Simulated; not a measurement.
# FeI2: which magnetic order is lowest, part 2 of 2

Does FeI2 prefer parallel or opposed moments?

Plane-wave spin-polarised DFT; first run at PBEsol with U = 4.5 eV on Fe d; each input names its own settings.

So far, largest site moment (μB): step 2 (order 1, typed as ferro +) 3.62.

## (3) Order 2, typed as antiferro q=(0,1/2,0) +−

Level of this step: PBEsol with U = 4.5 eV on Fe d; plane-wave spin-polarised DFT, collinear, default PAW files, self-consistent single point.

Wavevectors q are in fractions of the reciprocal vectors of the first cell as typed.

Opposed moments come next; the k mesh has the same density, so that energies compare.

To compare like with like, the orbital state of the lowest run so far is carried over.

This order needs a doubled cell of 6 atoms.

input.yaml

```yaml
crystal:
  lattice:
    - [4.0375650635, 0.0, 0.0]
    - [-4.0375650634, 6.9932678288, 0.0]
    - [0.0, 0.0, 7.04060131]
  atoms:
    - { symbol: Fe, position: [0.0, 0.0, 0.0], spin: 4.0 }
    - { symbol: Fe, position: [0.0, 0.5, 0.0], spin: -4.0 }
    - { symbol: I, position: [0.33333333, 0.333333335, 0.2271585] }
    - { symbol: I, position: [0.33333333, 0.833333335, 0.2271585] }
    - { symbol: I, position: [0.66666667, 0.166666665, 0.7728415] }
    - { symbol: I, position: [0.66666667, 0.666666665, 0.7728415] }
magnetization:
  spin_polarized: true
kpoints:
  mp_grid: { grid: [10, 5, 6] }
hamiltonian:
  xc: pbesol
  hubbard:
    occupation_matrices:
      a0_more:
        matrix:
          - [0.998, 0.0, 0.0, 0.0, -0.0001]
          - [0.0, 0.9976, 0.0001, -0.0004, -0.0002]
          - [0.0, 0.0001, 0.9975, 0.0003, -0.0004]
          - [0.0, -0.0004, 0.0003, 0.9967, 0.0005]
          - [-0.0001, -0.0002, -0.0004, 0.0005, 0.9972]
      a0_less:
        matrix:
          - [0.0245, -0.0065, -0.0038, -0.0021, -0.0036]
          - [-0.0065, 0.2018, -0.1412, 0.1845, -0.0532]
          - [-0.0038, -0.1412, 0.3649, -0.2663, 0.1845]
          - [-0.0021, 0.1845, -0.2663, 0.5591, -0.2919]
          - [-0.0036, -0.0532, 0.1845, -0.2919, 0.222]
    sites:
      - { site: 0, l: d, u_eff: 4.5, starting_ns: [{ spin: up, occupation_matrix: a0_more }, { spin: down, occupation_matrix: a0_less }] }
      - { site: 1, l: d, u_eff: 4.5, starting_ns: [{ spin: up, occupation_matrix: a0_less }, { spin: down, occupation_matrix: a0_more }] }
    projectors: ortho-atomic
scf:
  occupations: { method: fermi_dirac, width: 0.05 }
  lower_state_search: "off"
checkpoint:
  write: ground.run
  compress: false
  write_wavefunctions: false
  write_every: 100000
```

Launch:

```
dft run input.yaml --threads 4 --pin off --max-ram 8192MiB --backend cpu --events-out ev --progress --plain --runs-dir out
```

Numbers of over 12 decimals in the logs are rounded to 6 here.

Output:

```text
Warning: crystal.symmetry: narrowed to the stabiliser of the occupation matrices — unitary ops 4 → 2, anti-unitary 4 → 2; lowered by the specified shells (site 0, l: d), (site 1, l: d); largest admitted image defect 4.4e-16, smallest excluded 5.8e-1 — at a splitting's scale: the group the occupation matrices' own texture admits
[...]
Crystal: 6 atoms, lattice volume = 198.797 Å³
Basis set: ecut = 420 eV, 3885 PW (Γ)
Bands: 65, of which v1, the nominal top of the filled ones, is band 50 counted from 1 (49 counted from 0)
Symmetry: 2 space group operations
k-points: 152 of 300
[...]
Starting moments: Σ|m| = 8 μB on 2 of 6 sites
[...]
SCF iter   1: F=—  HF=-38628.960796 eV  |F-HF|=—  |Δ(HF+E_count)|=         —  Δρ=1.01e-1 (↑1.01e-1 ↓1.01e-1)  dr2=7.60e1  dr2_m=7.10e0  M=0.000 μB ∫|m|=4.706 μB  β_m=0.30  ethr=3.10e-3  ⟨swp⟩=7.2  Hψ=40340  notcnv=0  defer=194
[...]
SCF iter   4: F=—  HF=-38624.559780 eV  |F-HF|=—  |Δ(HF+E_count)|=   8.07e-2  Δρ=6.07e-3 (↑6.07e-3 ↓6.07e-3)  dr2=1.37e-1  dr2_m=7.69e-3  M=0.000 μB ∫|m|=7.650 μB  β_m=0.30  ethr=1.27e-3  ⟨swp⟩=3.0  Hψ=20750  notcnv=0  defer=1387
[...]
spin-set hold released at iteration 4 (site moments contracting): the magnetisation degrees of freedom join the quasi-Newton model from the next iteration; the mixer history was flushed
SCF iter   5: F=—  HF=-38624.651646 eV  |F-HF|=—  |Δ(HF+E_count)|=   9.19e-2  Δρ=3.73e-3 (↑3.73e-3 ↓3.73e-3)  dr2=4.37e-2  dr2_m=3.71e-3  M=0.000 μB ∫|m|=7.683 μB  β_m=0.50  ethr=1.37e-4  ⟨swp⟩=3.0  Hψ=17409  notcnv=0  defer=1387
[...]
SCF iter  34: F=-38624.780232 eV  HF=-38624.780232 eV  |F-HF|=1.06e-8  |Δ(HF+E_count)|=   2.70e-7  Δρ=1.51e-6 (↑1.51e-6 ↓1.51e-6)  dr2=3.80e-9  dr2_m=2.00e-9  M=0.000 μB ∫|m|=7.680 μB  ethr=4.46e-11  ⟨swp⟩=3.5  Hψ=25876  notcnv=0
SCF 1 converged in 34 iterations: F = -38624.780232 eV  dr2 = 3.80e-9
[...]
SCF converged after 34 iterations
Magnetization: 0.0000 μB (50.0000 up, 50.0000 down)
Absolute magnetization: 7.6789 μB (∫|ρ↑−ρ↓|, with the PAW one-centre terms)
[...]
Per-site moments (μB) at R_I (Å): [(3.609019, 1.166131), (-3.609019, 1.166131), (-0.019406, 1.166131), (0.019406, 1.166131), (0.019406, 1.166131), (-0.019406, 1.166131)]
Free energy (F): -38624.780232 eV
[...]
Internal energy: -38624.780232 eV  (E = F + TS)
E sigma→0 (E₀):  -38624.780232 eV
Fermi energy:    7.296849 eV
[...]
--- Specified on-site occupations, and those of the state reported ---
  electrons in the specified blocks: 12.7186 specified, 12.7279 found
  site 0 (l=d) ↓: largest change of an orbital's occupation 0.0782; electrons 1.3723 specified, 1.3758 found; spectral distance 0.0037
  site 1 (l=d) ↑: largest change of an orbital's occupation 0.0782; electrons 1.3723 specified, 1.3758 found; spectral distance 0.0037
[...]
Occupation matrices written to <dir>
```

The job ended after 1.7 min (4 threads of Arm Neoverse V1, shared host; peak memory 2.7 GiB; 6.7 min of CPU time).

Site moment by atom:

| atom | site moment (μB) |
| --- | --- |
| Fe1 | 3.61 |
| Fe2 | -3.61 |
| I3 | -0.02 |
| I4 | 0.02 |
| I5 | 0.02 |
| I6 | -0.02 |

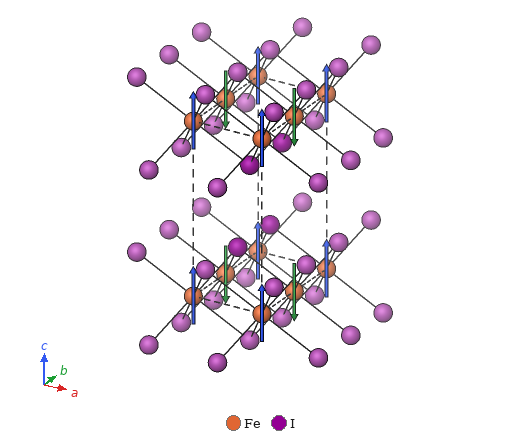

Site moment as arrows, the longest 3.61 μB. Up and down stand for the sign. Arrows give size and sign along the axis of quantisation, drawn up and down the page. The two directions have two colours. Some periodic images of atoms are drawn too.

The run ends antiferromagnetic, with moments up to 3.61 μB, 1.11 meV an atom below the first run in free energy.

## (4) Run 3 (ferro +)

The density is converged from the given moments; the state reached depends on that start.

The same order again, its shells started from the orbital state of the lowest run.

input.yaml

```yaml
crystal:
  lattice:
    - [4.0375650635, 0.0, 0.0]
    - [-2.0187825317, 3.4966339144, 0.0]
    - [0.0, 0.0, 7.04060131]
  atoms:
    - { symbol: Fe, position: [0.0, 0.0, 0.0], spin: 4.0 }
    - { symbol: I, position: [0.33333333, 0.66666667, 0.2271585] }
    - { symbol: I, position: [0.66666667, 0.33333333, 0.7728415] }
magnetization:
  spin_polarized: true
kpoints:
  mp_grid: { grid: [10, 10, 6] }
hamiltonian:
  xc: pbesol
  hubbard:
    occupation_matrices:
      a0_more:
        matrix:
          - [0.998, 0.0, 0.0, 0.0001, -0.0001]
          - [0.0, 0.9974, 0.0001, -0.0005, -0.0003]
          - [0.0, 0.0001, 0.9974, 0.0004, -0.0004]
          - [0.0001, -0.0005, 0.0004, 0.9967, 0.0004]
          - [-0.0001, -0.0003, -0.0004, 0.0004, 0.9973]
      a0_less:
        matrix:
          - [0.0309, -0.0234, 0.027, -0.047, 0.0194]
          - [-0.0234, 0.1863, -0.1276, 0.1727, -0.0372]
          - [0.027, -0.1276, 0.3769, -0.2815, 0.1726]
          - [-0.047, 0.1727, -0.2815, 0.5861, -0.2739]
          - [0.0194, -0.0372, 0.1726, -0.2739, 0.1956]
    sites:
      - { site: 0, l: d, u_eff: 4.5, starting_ns: [{ spin: up, occupation_matrix: a0_more }, { spin: down, occupation_matrix: a0_less }] }
    projectors: ortho-atomic
scf:
  occupations: { method: fermi_dirac, width: 0.05 }
  lower_state_search: "off"
checkpoint:
  write: ground.run
  compress: false
  write_wavefunctions: false
  write_every: 100000
```

Output:

```text
[...]
Crystal: 3 atoms, lattice volume = 99.398 Å³
Basis set: ecut = 420 eV, 1955 PW (Γ)
Bands: 33, of which v1, the nominal top of the filled ones, is band 25 counted from 1 (24 counted from 0)
Symmetry: 2 space group operations
k-points: 304 of 600
[...]
Starting moments: Σ|m| = 4 μB on 1 of 3 sites
[...]
Per-site moments (μB) at R_I (Å): [(3.619254, 1.166131), (0.082975, 1.166131), (0.082975, 1.166131)]
Free energy (F): -19312.386761 eV
[...]
Internal energy: -19312.386761 eV  (E = F + TS)
E sigma→0 (E₀):  -19312.386761 eV
Fermi energy:    7.230249 eV
[...]
--- Specified on-site occupations, and those of the state reported ---
  electrons in the specified blocks: 6.3626 specified, 6.3609 found
[...]
Occupation matrices written to <dir>
[key lines of the parts left out:]
SCF converged after 31 iterations
Magnetization: 4.0000 μB (27.0000 up, 23.0000 down)
```

Run time: 85 s. Hardware: 4 threads; peak memory 1.7 GiB; 5.3 min of CPU time.

Site moment by atom:

| atom | site moment (μB) |
| --- | --- |
| Fe1 | 3.62 |
| I2 | 0.08 |
| I3 | 0.08 |

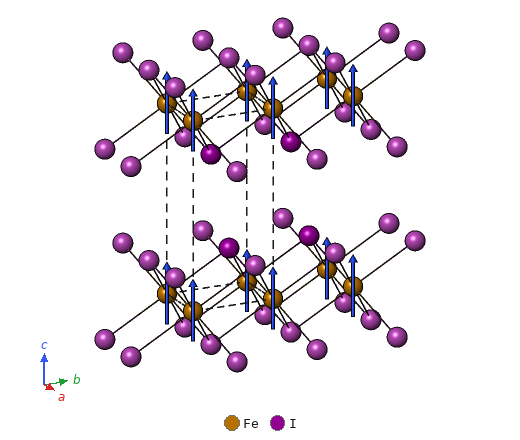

Site moment as arrows, the longest 3.62 μB. Up and down stand for the sign. Arrows give size and sign along the axis of quantisation, drawn up and down the page. 1×2×1 cells are drawn. Some periodic images of atoms are drawn too.

The run ends ferromagnetic, with moments up to 3.62 μB.

It ends on the same state as the earlier run of this order.

## (5) Energies of the orders

Lowest of the starts tried; no proof of the ground state. Ranking, by row:

| typed order | final state | order kept | energy over the lowest (meV an atom) | energy (meV a magnetic atom) | largest moment (μB) | net moment (μB a cell) | atoms |
| --- | --- | --- | --- | --- | --- | --- | --- |
| antiferro q=(0,1/2,0) +- | antiferromagnetic | yes | 0 | 0 | 3.609 | 0 | 6 |
| ferro + | ferromagnetic | yes | 1.108 | 3.323 | 3.619 | 4 | 3 |

## (6) Outcome

```
lowest state found                : antiferromagnetic (typed antiferro q=(0,1/2,0) +−)
largest site moment in that state : 3.61 μB
net moment a cell in that state   : 0 μB
next state                        : ferromagnetic, 3.32 meV a magnetic atom higher
```

Of the runs that finished, the antiferromagnetic state from the start «antiferro q=(0,1/2,0) +−» lies lowest, with moments up to 3.61 μB, 3.3 meV a magnetic atom below the next, a ferromagnetic state. The moments on Fe change by no more than 1 % between the orders, so they keep their size.

Caveats: Only 2 distinct end states were reached, which is no proof of the ground state: further patterns and wavevectors are not in the ranking. The cell is a computed entry of a database, at its computed volume; whether it is the phase that this substance takes at low temperature was not checked, so the results belong to this structure alone. The program's own search for lower states was off in the run that this rests on.

[Logs and program files are shortened in this print: banners, set-up blocks, solver, clock and traceback lines can be left out without a mark of their own.]

[Logs are printed without paths, hosts, clocks, repeated set-up lines and the standing remarks that a program may print on its own settings, such as how far it seeks lower states.]

[Hosts, paths, dates, database ids (printed as entryN), source tags and the programs' standing remarks are cut or masked in the printed files.]

[Where a cell is said to come from a database of computed structures, the database is the Materials Project.]
